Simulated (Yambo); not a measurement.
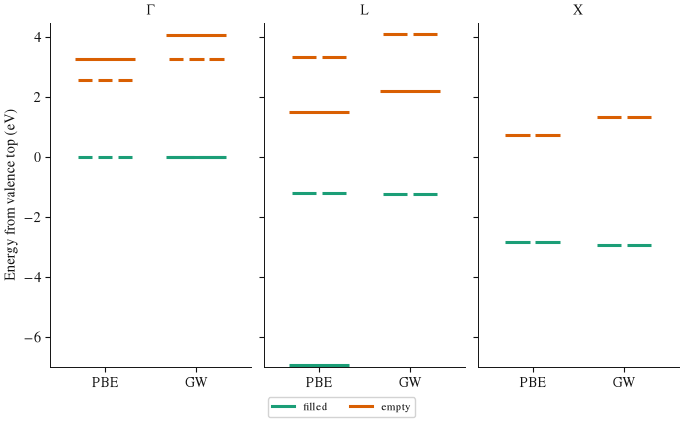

Levels at Γ, L and X in PBE and in GW, each set counted from its own valence top. Only the states that were corrected are drawn, so degenerate partners can be missing.

System: diamond-type Si, space group Fd-3m (No. 227), 2 atoms in the primitive cell; cubic a = 5.444 Å. Starting point: PBE, PseudoDojo 0.4.1 SR PBE standard, no spin polarisation, no spin-orbit coupling, 4×4×4 k mesh, 490 eV cutoff, fixed occupations (Yambo 5.3.0). Many-body step: GW with frequency dependence of W plasmon pole, bands in the response 154, bands in the self-energy 154, cutoff of the response matrix 6 Ry and cutoff of exchange and Vxc 36 Ry.

> What does GW do to the gap?

Over the k points that were corrected, the smallest gap goes from 0.72 eV in PBE (Γ to X) to 1.33 eV in GW (Γ to X), a change of +0.61 eV (+84 %).

> What are the quasiparticle weights at the band edges?

The quasiparticle weight (renormalisation factor) lies between 0.72 and 0.80 for the top filled and first empty levels.

> Is the correction a rigid shift of the empty levels?

Counted from the valence top, the lowest empty level moves by +0.71 eV at Γ, +0.71 eV at L and +0.61 eV at X; over the 8 points that were corrected the shifts run from +0.61 to +0.71 eV: a spread of 0.10 eV on a mean of 0.67 eV, so one scissor shift describes this level well. The top filled level also moves against the valence top, by −0.11 eV at X.

```csv
k point,PBE direct gap (eV),GW direct gap (eV)
Γ,2.55,3.27
L,2.70,3.45
X,3.56,4.28
```

The k mesh is coarse (spacing up to 0.50 Å⁻¹), so the values aren't converged. This k mesh misses the band edges, so its gaps are larger than the crystal's. Between passes the levels were reset to the linearisation about the Kohn-Sham level, since this version mixes two points of expansion; the levels printed in its table differ. Bands, cutoffs and mesh are finite, so these values aren't at the basis limit.

Timing: a run of the Yambo calculation behind this (2 atoms in its input) took 11 min of wall time on one thread of Arm Neoverse V1. The host was shared with other jobs, which can slow a run. The ground-state run before it isn't counted.
